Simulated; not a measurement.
# Relaxation around Ir on the Mo site in Na₂MoO₄

Ir on the Mo site in Na₂MoO₄, a crystal with space group Fd3̄m: charge state −1, in a supercell of 56 atoms whose total spin moment was set to 2 μB. The atoms were relaxed with PBEsol.

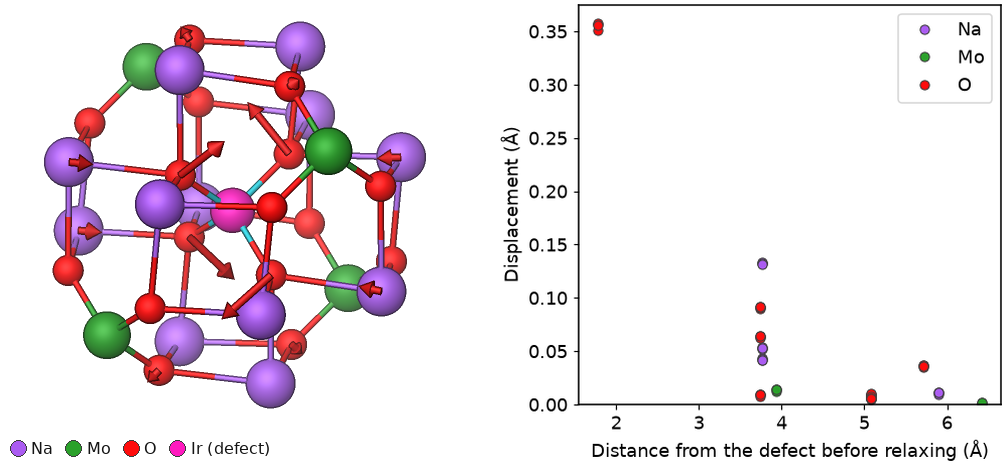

Left: the surroundings of the defect before relaxing, with arrows 4 times as long as the displacements. Right: how far each other atom moves.

The nearest neighbours of the Ir atom are four O. Their distance from it grows from 1.77 to 1.86 Å on average. Most of their motion is sideways: the closest two of them approach each other from 2.90 to 2.71 Å. The largest displacement of another atom is 0.36 Å; beyond 4.5 Å, half the shortest distance between a defect and its periodic image, no atom moves by more than 0.04 Å.

Cost of the run (relaxation of atoms, PBEsol, spin-polarised, Na16Mo7IrO32, 56 atoms, charge -1, k-mesh 1×1×1, cutoff 420 eV): 5 min of wall time on 4 threads of Arm Neoverse V1, shared host.
